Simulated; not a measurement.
**Be2H2 (singlet): B2PLYP, RKS PBE0, RPA-PBE over a scan of the distance Be1–Be2, cc-pVDZ**

How well do these functionals follow the top wave-function level for Be2H2 (singlet) over a scan of the distance Be1–Be2?

Computed with an electronic-structure code, Gaussian basis. Level: cc-pVDZ, all electrons in the functionals, frozen cores in the correlation of double hybrids and RPA.

To be run: B2PLYP, RKS PBE0, RPA-PBE, at 1.683 Å; 1.849 Å; 2.106 Å; 2.346 Å; 2.520 Å; 2.872 Å; 3.339 Å; 3.814 Å; 4.633 Å; 5.724 Å; 7.111 Å (not every functional at every point).

27 further runs of the same task are left out: 15 for a known fault of the program, 10 that didn't finish, 2 set aside as unsound or not needed.

## 1. The geometry

The geometry derives from a PBE0/def2-TZVP stationary point (not a proven minimum). One bond is set to the value named and the two fragments are kept rigid.

4 atoms, charge 0, spin multiplicity 1.

Atoms are counted from 1 here; the program's logs count them from 0.

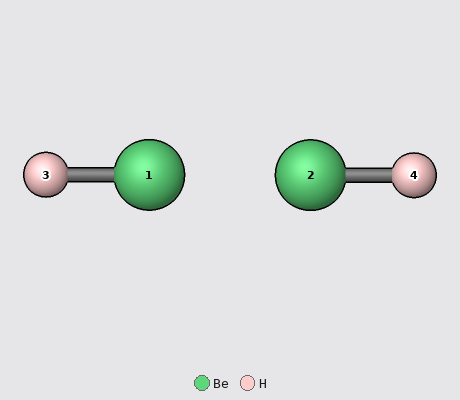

The geometry (beryllium green, hydrogen pink); atoms are numbered from 1 in the order of the file.

No dispersion term is added.

The geometry shown and the zero of energy belong to the point 2.106 Å. The yardstick, FCI, and other wave-function levels (R restricted, U unrestricted, valence and pair active spaces) come from earlier runs.

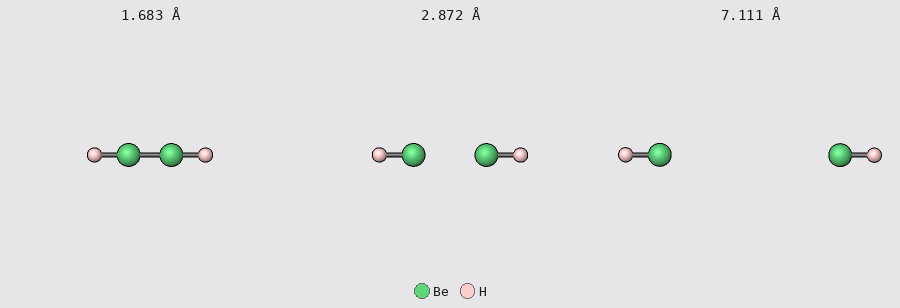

Three points of the scan; sticks are drawn by distance.

## 2. B2PLYP, 1.683 Å

Contents of in.yaml:

```yaml
crystal:
  periodic: [false, false, false]
  atoms:
    - {symbol: Be, position_ang: [0.000000, 0.000000, 0.841500]}
    - {symbol: Be, position_ang: [0.000000, 0.000000, -0.841500]}
    - {symbol: H, position_ang: [0.000000, 0.000000, 2.189018]}
    - {symbol: H, position_ang: [0.000000, 0.000000, -2.189018]}
basis:
  gaussian: {orbitals: cc-pVDZ}
hamiltonian: {xc: {name: B2PLYP}}
correlation: {electrons: outside_noble_gas}
```

Started as:

```console
$ dft run in.yaml --threads 1 --pin off --events-out ev --progress --plain --max-ram 2393MiB
```

The program printed, shortened:

```text
Functional definition: B2PLYP
  name "B2PLYP"
  cite "Grimme, J. Chem. Phys. 124, 034108 (2006) doi:10.1063/1.2148954"
  cite "Becke, Phys. Rev. A 38, 3098 (1988) doi:10.1103/PhysRevA.38.3098"
  cite "Lee, Yang & Parr, Phys. Rev. B 37, 785 (1988) doi:10.1103/PhysRevB.37.785"
[...]
344 factors; integrals over basis functions are off by at most 1.2e-3 eV
[...]
mean field -830.11278619 eV, -30.5060822219 hartree, gradient 1.4e-6 eV, S^2 0.000000; 0 other end points of the search recorded, 0 dependent functions left out
2 core orbitals not correlated: weight in the atoms' cores, before any rotation towards them, 1.000 or more for the frozen orbitals, at most 0.000 for the correlated occupied ones
reference -830.11293471 eV, -30.5060876800 hartree; 3, 3 occupied and 33, 33 virtual orbitals, 344 factors
second order -2.75568995 eV of doubles, -0.00000000 eV of singles
Total energy: -830.85697100 eV, -30.5334305092 hartree
```

Wall time 0.6 s (1 thread of Arm Neoverse V1, shared host).

## 3. B2PLYP, 1.849 Å

Contents of in.yaml:

```yaml
crystal:
  periodic: [false, false, false]
  atoms:
    - {symbol: Be, position_ang: [0.000000, 0.000000, 0.924500]}
    - {symbol: Be, position_ang: [0.000000, 0.000000, -0.924500]}
    - {symbol: H, position_ang: [0.000000, 0.000000, 2.272018]}
    - {symbol: H, position_ang: [0.000000, 0.000000, -2.272018]}
basis:
  gaussian: {orbitals: cc-pVDZ}
hamiltonian: {xc: {name: B2PLYP}}
correlation: {electrons: outside_noble_gas}
```

Same command.

The program printed, shortened:

```text
Functional definition: B2PLYP
  name "B2PLYP"
  cite "Grimme, J. Chem. Phys. 124, 034108 (2006) doi:10.1063/1.2148954"
  cite "Becke, Phys. Rev. A 38, 3098 (1988) doi:10.1103/PhysRevA.38.3098"
  cite "Lee, Yang & Parr, Phys. Rev. B 37, 785 (1988) doi:10.1103/PhysRevB.37.785"
[...]
344 factors; integrals over basis functions are off by at most 1.3e-3 eV
[...]
mean field -830.88500708 eV, -30.5344608163 hartree, gradient 9.8e-6 eV, S^2 0.000000; 0 other end points of the search recorded, 0 dependent functions left out
2 core orbitals not correlated: weight in the atoms' cores, before any rotation towards them, 1.000 or more for the frozen orbitals, at most 0.000 for the correlated occupied ones
reference -830.88515708 eV, -30.5344663287 hartree; 3, 3 occupied and 33, 33 virtual orbitals, 344 factors
second order -2.71447611 eV of doubles, -0.00000000 eV of singles
Total energy: -831.61806563 eV, -30.5614002211 hartree
```

Wall time 0.57 s (1 thread of Arm Neoverse V1, shared host).

## 4. B2PLYP, 2.106 Å

Contents of in.yaml:

```yaml
crystal:
  periodic: [false, false, false]
  atoms:
    - {symbol: Be, position_ang: [0.000000, 0.000000, 1.052730]}
    - {symbol: Be, position_ang: [0.000000, 0.000000, -1.052730]}
    - {symbol: H, position_ang: [0.000000, 0.000000, 2.400248]}
    - {symbol: H, position_ang: [0.000000, 0.000000, -2.400248]}
basis:
  gaussian: {orbitals: cc-pVDZ}
hamiltonian: {xc: {name: B2PLYP}}
correlation: {electrons: outside_noble_gas}
```

Same command.

The program printed, shortened:

```text
Functional definition: B2PLYP
  name "B2PLYP"
  cite "Grimme, J. Chem. Phys. 124, 034108 (2006) doi:10.1063/1.2148954"
  cite "Becke, Phys. Rev. A 38, 3098 (1988) doi:10.1103/PhysRevA.38.3098"
  cite "Lee, Yang & Parr, Phys. Rev. B 37, 785 (1988) doi:10.1103/PhysRevB.37.785"
[...]
344 factors; integrals over basis functions are off by at most 1.4e-3 eV
[...]
mean field -831.21535098 eV, -30.5466007304 hartree, gradient 6.1e-6 eV, S^2 0.000000; 0 other end points of the search recorded, 0 dependent functions left out
2 core orbitals not correlated: weight in the atoms' cores, before any rotation towards them, 1.000 or more for the frozen orbitals, at most 0.000 for the correlated occupied ones
reference -831.21550185 eV, -30.5466062750 hartree; 3, 3 occupied and 33, 33 virtual orbitals, 344 factors
second order -2.68027497 eV of doubles, -0.00000000 eV of singles
Total energy: -831.93917610 eV, -30.5732008129 hartree
```

It took 0.6 s on 1 thread of Arm Neoverse V1, shared host.

## 5. B2PLYP, 2.346 Å

Contents of in.yaml:

```yaml
crystal:
  periodic: [false, false, false]
  atoms:
    - {symbol: Be, position_ang: [0.000000, 0.000000, 1.173000]}
    - {symbol: Be, position_ang: [0.000000, 0.000000, -1.173000]}
    - {symbol: H, position_ang: [0.000000, 0.000000, 2.520518]}
    - {symbol: H, position_ang: [0.000000, 0.000000, -2.520518]}
basis:
  gaussian: {orbitals: cc-pVDZ}
hamiltonian: {xc: {name: B2PLYP}}
correlation: {electrons: outside_noble_gas}
```

The command is unchanged.

The program printed, shortened:

```text
Functional definition: B2PLYP
  name "B2PLYP"
  cite "Grimme, J. Chem. Phys. 124, 034108 (2006) doi:10.1063/1.2148954"
  cite "Becke, Phys. Rev. A 38, 3098 (1988) doi:10.1103/PhysRevA.38.3098"
  cite "Lee, Yang & Parr, Phys. Rev. B 37, 785 (1988) doi:10.1103/PhysRevB.37.785"
[...]
348 factors; integrals over basis functions are off by at most 7.5e-4 eV
[...]
mean field -831.03403382 eV, -30.5399374478 hartree, gradient 6.8e-6 eV, S^2 0.000000; 0 other end points of the search recorded, 0 dependent functions left out
2 core orbitals not correlated: weight in the atoms' cores, before any rotation towards them, 1.000 or more for the frozen orbitals, at most 0.000 for the correlated occupied ones
reference -831.03418466 eV, -30.5399429909 hartree; 3, 3 occupied and 33, 33 virtual orbitals, 348 factors
second order -2.66851173 eV of doubles, -0.00000000 eV of singles
Total energy: -831.75468282 eV, -30.5664208102 hartree
```

Run time: 0.6 s. Hardware: 1 thread of Arm Neoverse V1, shared host.

From 2.106 Å: +17.8 kJ/mol.

## 6. B2PLYP, 2.520 Å

Contents of in.yaml:

```yaml
crystal:
  periodic: [false, false, false]
  atoms:
    - {symbol: Be, position_ang: [0.000000, 0.000000, 1.260000]}
    - {symbol: Be, position_ang: [0.000000, 0.000000, -1.260000]}
    - {symbol: H, position_ang: [0.000000, 0.000000, 2.607518]}
    - {symbol: H, position_ang: [0.000000, 0.000000, -2.607518]}
basis:
  gaussian: {orbitals: cc-pVDZ}
hamiltonian: {xc: {name: B2PLYP}}
correlation: {electrons: outside_noble_gas}
```

The command is unchanged.

The program printed, shortened:

```text
Functional definition: B2PLYP
  name "B2PLYP"
  cite "Grimme, J. Chem. Phys. 124, 034108 (2006) doi:10.1063/1.2148954"
  cite "Becke, Phys. Rev. A 38, 3098 (1988) doi:10.1103/PhysRevA.38.3098"
  cite "Lee, Yang & Parr, Phys. Rev. B 37, 785 (1988) doi:10.1103/PhysRevB.37.785"
[...]
348 factors; integrals over basis functions are off by at most 6.6e-4 eV
[...]
mean field -830.76256489 eV, -30.5299611488 hartree, gradient 7.7e-6 eV, S^2 0.000000; 0 other end points of the search recorded, 0 dependent functions left out
2 core orbitals not correlated: weight in the atoms' cores, before any rotation towards them, 1.000 or more for the frozen orbitals, at most 0.000 for the correlated occupied ones
reference -830.76271580 eV, -30.5299666945 hartree; 3, 3 occupied and 33, 33 virtual orbitals, 348 factors
second order -2.67069296 eV of doubles, -0.00000000 eV of singles
Total energy: -831.48380290 eV, -30.5564661566 hartree
```

Run time: 0.6 s. Hardware: 1 thread of Arm Neoverse V1, shared host.

From 2.106 Å: +43.9 kJ/mol.

## 7. B2PLYP, 2.872 Å

Contents of in.yaml:

```yaml
crystal:
  periodic: [false, false, false]
  atoms:
    - {symbol: Be, position_ang: [0.000000, 0.000000, 1.436000]}
    - {symbol: Be, position_ang: [0.000000, 0.000000, -1.436000]}
    - {symbol: H, position_ang: [0.000000, 0.000000, 2.783518]}
    - {symbol: H, position_ang: [0.000000, 0.000000, -2.783518]}
basis:
  gaussian: {orbitals: cc-pVDZ}
hamiltonian: {xc: {name: B2PLYP}}
correlation: {electrons: outside_noble_gas}
```

Launched as before.

The program printed, shortened:

```text
Functional definition: B2PLYP
  name "B2PLYP"
  cite "Grimme, J. Chem. Phys. 124, 034108 (2006) doi:10.1063/1.2148954"
  cite "Becke, Phys. Rev. A 38, 3098 (1988) doi:10.1103/PhysRevA.38.3098"
  cite "Lee, Yang & Parr, Phys. Rev. B 37, 785 (1988) doi:10.1103/PhysRevB.37.785"
[...]
348 factors; integrals over basis functions are off by at most 8.1e-4 eV
[...]
mean field -830.07758965 eV, -30.5047887728 hartree, gradient 1.6e-6 eV, S^2 0.000000; 0 other end points of the search recorded, 0 dependent functions left out
2 core orbitals not correlated: weight in the atoms' cores, before any rotation towards them, 1.000 or more for the frozen orbitals, at most 0.000 for the correlated occupied ones
reference -830.07774130 eV, -30.5047943460 hartree; 3, 3 occupied and 33, 33 virtual orbitals, 348 factors
second order -2.70492841 eV of doubles, -0.00000000 eV of singles
Total energy: -830.80807197 eV, -30.5316335031 hartree
```

Wall time 0.6 s (1 thread of Arm Neoverse V1, shared host).

From 2.106 Å: +109.1 kJ/mol.

## 8. B2PLYP, 3.339 Å

Contents of in.yaml:

```yaml
crystal:
  periodic: [false, false, false]
  atoms:
    - {symbol: Be, position_ang: [0.000000, 0.000000, 1.669500]}
    - {symbol: Be, position_ang: [0.000000, 0.000000, -1.669500]}
    - {symbol: H, position_ang: [0.000000, 0.000000, 3.017018]}
    - {symbol: H, position_ang: [0.000000, 0.000000, -3.017018]}
basis:
  gaussian: {orbitals: cc-pVDZ}
magnetization: {spin_polarized: true, initial_magnetization: 0}
hamiltonian: {xc: {name: B2PLYP}}
correlation: {electrons: outside_noble_gas}
```

The command is unchanged.

The program printed, shortened:

```text
Functional definition: B2PLYP
  name "B2PLYP"
  cite "Grimme, J. Chem. Phys. 124, 034108 (2006) doi:10.1063/1.2148954"
  cite "Becke, Phys. Rev. A 38, 3098 (1988) doi:10.1103/PhysRevA.38.3098"
  cite "Lee, Yang & Parr, Phys. Rev. B 37, 785 (1988) doi:10.1103/PhysRevB.37.785"
[...]
348 factors; integrals over basis functions are off by at most 8.3e-4 eV
[...]
mean field -829.15670784 eV, -30.4709469905 hartree, gradient 2.2e-6 eV, S^2 0.092378; 4 other end points of the search recorded, 0 dependent functions left out
2 core orbitals not correlated: weight in the atoms' cores, before any rotation towards them, 1.000 or more for the frozen orbitals, at most 0.000 for the correlated occupied ones
reference -829.15686159 eV, -30.4709526408 hartree; 3, 3 occupied and 33, 33 virtual orbitals, 348 factors
second order -2.69584876 eV of doubles, -0.00000000 eV of singles
Total energy: -829.88474076 eV, -30.4977017067 hartree
```

It took 2.4 s on 1 thread of Arm Neoverse V1, shared host.

From the report: ⟨S²⟩ of the determinant 0.092 (pure singlet: 0.00).

From 2.106 Å: +198.2 kJ/mol.

## 9. B2PLYP, 3.814 Å

Contents of in.yaml:

```yaml
crystal:
  periodic: [false, false, false]
  atoms:
    - {symbol: Be, position_ang: [0.000000, 0.000000, 1.907000]}
    - {symbol: Be, position_ang: [0.000000, 0.000000, -1.907000]}
    - {symbol: H, position_ang: [0.000000, 0.000000, 3.254518]}
    - {symbol: H, position_ang: [0.000000, 0.000000, -3.254518]}
basis:
  gaussian: {orbitals: cc-pVDZ}
magnetization: {spin_polarized: true, initial_magnetization: 0}
hamiltonian: {xc: {name: B2PLYP}}
correlation: {electrons: outside_noble_gas}
```

Same command.

The program printed, shortened:

```text
Functional definition: B2PLYP
  name "B2PLYP"
  cite "Grimme, J. Chem. Phys. 124, 034108 (2006) doi:10.1063/1.2148954"
  cite "Becke, Phys. Rev. A 38, 3098 (1988) doi:10.1103/PhysRevA.38.3098"
  cite "Lee, Yang & Parr, Phys. Rev. B 37, 785 (1988) doi:10.1103/PhysRevB.37.785"
[...]
348 factors; integrals over basis functions are off by at most 8.7e-4 eV
[...]
mean field -828.64101536 eV, -30.4519956414 hartree, gradient 9.8e-7 eV, S^2 0.664938; 3 other end points of the search recorded, 0 dependent functions left out
2 core orbitals not correlated: weight in the atoms' cores, before any rotation towards them, 1.000 or more for the frozen orbitals, at most 0.000 for the correlated occupied ones
reference -828.64117114 eV, -30.4520013664 hartree; 3, 3 occupied and 33, 33 virtual orbitals, 348 factors
second order -2.10528716 eV of doubles, -0.00000000 eV of singles
Total energy: -829.20959868 eV, -30.4728906929 hartree
```

Run time: 1.5 s. Hardware: 1 thread of Arm Neoverse V1, shared host.

From the report: ⟨S²⟩ of the determinant 0.665 (pure singlet: 0.00). The determinant is far from a pure spin state, so its energy mixes those of several spin states (harmless only where they are near-degenerate, as at dissociation).

From 2.106 Å: +263.4 kJ/mol.

## 10. B2PLYP, 4.633 Å

Contents of in.yaml:

```yaml
crystal:
  periodic: [false, false, false]
  atoms:
    - {symbol: Be, position_ang: [0.000000, 0.000000, 2.316500]}
    - {symbol: Be, position_ang: [0.000000, 0.000000, -2.316500]}
    - {symbol: H, position_ang: [0.000000, 0.000000, 3.664018]}
    - {symbol: H, position_ang: [0.000000, 0.000000, -3.664018]}
basis:
  gaussian: {orbitals: cc-pVDZ}
magnetization: {spin_polarized: true, initial_magnetization: 0}
hamiltonian: {xc: {name: B2PLYP}}
correlation: {electrons: outside_noble_gas}
```

Same command.

The program printed, shortened:

```text
Functional definition: B2PLYP
  name "B2PLYP"
  cite "Grimme, J. Chem. Phys. 124, 034108 (2006) doi:10.1063/1.2148954"
  cite "Becke, Phys. Rev. A 38, 3098 (1988) doi:10.1103/PhysRevA.38.3098"
  cite "Lee, Yang & Parr, Phys. Rev. B 37, 785 (1988) doi:10.1103/PhysRevB.37.785"
[...]
348 factors; integrals over basis functions are off by at most 9.0e-4 eV
[...]
mean field -828.40162374 eV, -30.4431981616 hartree, gradient 7.8e-7 eV, S^2 0.944589; 3 other end points of the search recorded, 0 dependent functions left out
2 core orbitals not correlated: weight in the atoms' cores, before any rotation towards them, 1.000 or more for the frozen orbitals, at most 0.000 for the correlated occupied ones
reference -828.40178873 eV, -30.4432042250 hartree; 3, 3 occupied and 33, 33 virtual orbitals, 348 factors
second order -1.91114973 eV of doubles, -0.00000000 eV of singles
Total energy: -828.91779916 eV, -30.4621672584 hartree
```

Wall time 1.5 s (1 thread of Arm Neoverse V1, shared host).

From the report: ⟨S²⟩ of the determinant 0.945 (pure singlet: 0.00). The determinant is far from a pure spin state, so its energy mixes those of several spin states (harmless only where they are near-degenerate, as at dissociation).

From 2.106 Å: +291.5 kJ/mol.

## 11. B2PLYP, 5.724 Å

Contents of in.yaml:

```yaml
crystal:
  periodic: [false, false, false]
  atoms:
    - {symbol: Be, position_ang: [0.000000, 0.000000, 2.862000]}
    - {symbol: Be, position_ang: [0.000000, 0.000000, -2.862000]}
    - {symbol: H, position_ang: [0.000000, 0.000000, 4.209518]}
    - {symbol: H, position_ang: [0.000000, 0.000000, -4.209518]}
basis:
  gaussian: {orbitals: cc-pVDZ}
magnetization: {spin_polarized: true, initial_magnetization: 0}
hamiltonian: {xc: {name: B2PLYP}}
correlation: {electrons: outside_noble_gas}
```

Launched as before.

The program printed, shortened:

```text
Functional definition: B2PLYP
  name "B2PLYP"
  cite "Grimme, J. Chem. Phys. 124, 034108 (2006) doi:10.1063/1.2148954"
  cite "Becke, Phys. Rev. A 38, 3098 (1988) doi:10.1103/PhysRevA.38.3098"
  cite "Lee, Yang & Parr, Phys. Rev. B 37, 785 (1988) doi:10.1103/PhysRevB.37.785"
[...]
348 factors; integrals over basis functions are off by at most 9.0e-4 eV
[...]
mean field -828.35481692 eV, -30.4414780428 hartree, gradient 1.7e-6 eV, S^2 0.997715; 3 other end points of the search recorded, 0 dependent functions left out
2 core orbitals not correlated: weight in the atoms' cores, before any rotation towards them, 1.000 or more for the frozen orbitals, at most 0.000 for the correlated occupied ones
reference -828.35499536 eV, -30.4414846002 hartree; 3, 3 occupied and 33, 33 virtual orbitals, 348 factors
second order -1.88421135 eV of doubles, -0.00000000 eV of singles
Total energy: -828.86373242 eV, -30.4601803425 hartree
```

Wall time 1.4 s (1 thread of Arm Neoverse V1, shared host).

From the report: ⟨S²⟩ of the determinant 0.998 (pure singlet: 0.00). The determinant is far from a pure spin state, so its energy mixes those of several spin states (harmless only where they are near-degenerate, as at dissociation).

From 2.106 Å: +296.7 kJ/mol.

## 12. B2PLYP, 7.111 Å

Contents of in.yaml:

```yaml
crystal:
  periodic: [false, false, false]
  atoms:
    - {symbol: Be, position_ang: [0.000000, 0.000000, 3.555500]}
    - {symbol: Be, position_ang: [0.000000, 0.000000, -3.555500]}
    - {symbol: H, position_ang: [0.000000, 0.000000, 4.903018]}
    - {symbol: H, position_ang: [0.000000, 0.000000, -4.903018]}
basis:
  gaussian: {orbitals: cc-pVDZ}
magnetization: {spin_polarized: true, initial_magnetization: 0}
hamiltonian: {xc: {name: B2PLYP}}
correlation: {electrons: outside_noble_gas}
```

Same command.

The program printed, shortened:

```text
Functional definition: B2PLYP
  name "B2PLYP"
  cite "Grimme, J. Chem. Phys. 124, 034108 (2006) doi:10.1063/1.2148954"
  cite "Becke, Phys. Rev. A 38, 3098 (1988) doi:10.1103/PhysRevA.38.3098"
  cite "Lee, Yang & Parr, Phys. Rev. B 37, 785 (1988) doi:10.1103/PhysRevB.37.785"
[...]
348 factors; integrals over basis functions are off by at most 9.0e-4 eV
[...]
mean field -828.35047280 eV, -30.4413183992 hartree, gradient 9.0e-6 eV, S^2 1.003200; 3 other end points of the search recorded, 0 dependent functions left out
2 core orbitals not correlated: weight in the atoms' cores, before any rotation towards them, 1.000 or more for the frozen orbitals, at most 0.000 for the correlated occupied ones
reference -828.35066137 eV, -30.4413253291 hartree; 3, 3 occupied and 33, 33 virtual orbitals, 348 factors
second order -1.88069677 eV of doubles, -0.00000000 eV of singles
Total energy: -828.85844950 eV, -30.4599861986 hartree
```

Run time: 1.2 s. Hardware: 1 thread of Arm Neoverse V1, shared host.

From the report: ⟨S²⟩ of the determinant 1.003 (pure singlet: 0.00). The determinant is far from a pure spin state, so its energy mixes those of several spin states (harmless only where they are near-degenerate, as at dissociation).

From 2.106 Å: +297.2 kJ/mol.

## 13. RKS PBE0, 3.339 Å

Contents of in.yaml:

```yaml
crystal:
  periodic: [false, false, false]
  atoms:
    - {symbol: Be, position_ang: [0.000000, 0.000000, 1.669500]}
    - {symbol: Be, position_ang: [0.000000, 0.000000, -1.669500]}
    - {symbol: H, position_ang: [0.000000, 0.000000, 3.017018]}
    - {symbol: H, position_ang: [0.000000, 0.000000, -3.017018]}
basis:
  gaussian: {orbitals: cc-pVDZ}
hamiltonian: {xc: {name: PBE0}}
```

The command is unchanged.

The program printed, shortened:

```text
Functional definition: PBE0
  name "PBE0"
  cite "Adamo & Barone, J. Chem. Phys. 110, 6158 (1999) doi:10.1063/1.478522"
  cite "Perdew, Burke & Ernzerhof, Phys. Rev. Lett. 77, 3865 (1996) doi:10.1103/PhysRevLett.77.3865"
  parent pbe
[...]
392 factors; their error is unknown
[...]
mean field -829.48723087 eV, -30.4830934879 hartree, gradient 5.6e-5 eV, S^2 0.000000; 0 other end points of the search recorded, 0 dependent functions left out
reference -829.48726231 eV, -30.4830946431 hartree; 5, 5 occupied and 33, 33 virtual orbitals, 392 factors
Total energy: -829.48726231 eV, -30.4830946431 hartree
```

Wall time 0.36 s (1 thread of Arm Neoverse V1, shared host).

## 14. RKS PBE0, 3.814 Å

Contents of in.yaml:

```yaml
crystal:
  periodic: [false, false, false]
  atoms:
    - {symbol: Be, position_ang: [0.000000, 0.000000, 1.907000]}
    - {symbol: Be, position_ang: [0.000000, 0.000000, -1.907000]}
    - {symbol: H, position_ang: [0.000000, 0.000000, 3.254518]}
    - {symbol: H, position_ang: [0.000000, 0.000000, -3.254518]}
basis:
  gaussian: {orbitals: cc-pVDZ}
hamiltonian: {xc: {name: PBE0}}
```

Same command.

The program printed, shortened:

```text
Functional definition: PBE0
  name "PBE0"
  cite "Adamo & Barone, J. Chem. Phys. 110, 6158 (1999) doi:10.1063/1.478522"
  cite "Perdew, Burke & Ernzerhof, Phys. Rev. Lett. 77, 3865 (1996) doi:10.1103/PhysRevLett.77.3865"
  parent pbe
[...]
392 factors; their error is unknown
[...]
mean field -828.72163921 eV, -30.4549585132 hartree, gradient 1.7e-6 eV, S^2 0.000000; 0 other end points of the search recorded, 0 dependent functions left out
reference -828.72167106 eV, -30.4549596837 hartree; 5, 5 occupied and 33, 33 virtual orbitals, 392 factors
Total energy: -828.72167106 eV, -30.4549596837 hartree
```

Run time: 0.36 s. Hardware: 1 thread of Arm Neoverse V1, shared host.

(Continued in part 2 of 2.)
